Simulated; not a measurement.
# Bands of MoS₂ along high-symmetry lines

Two layers of MoS₂, with a = 3.116 Å in the plane. The plot shows bands computed with PBEsol (a plane-wave cutoff of 420 eV and 9 × 9 × 1 k-points). Dots are the computed points. Zero is the top of the valence band.

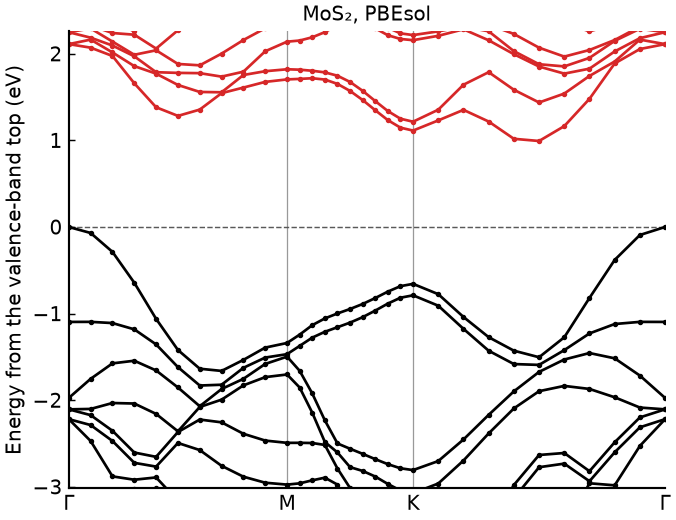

**Where on the path is the highest filled state?** At Γ.

**Where is the bottom of the conduction band?** Between K and Γ (about 50 % of the way from K).

**Is the gap on this path direct, and how large is it?** Indirect, 0.99 eV; the smallest vertical gap is 1.77 eV.

PBEsol as a rule gives too small a gap, so the measured one is probably larger. The run leaves out spin–orbit coupling, which splits some of these bands by up to a few tenths of an eV.

The run (SCF and bands, PBEsol, MoS2, 6 atoms, k-mesh 9×9×1, cutoff 420 eV) took 12 s on 4 threads of Arm Neoverse V1, shared host.
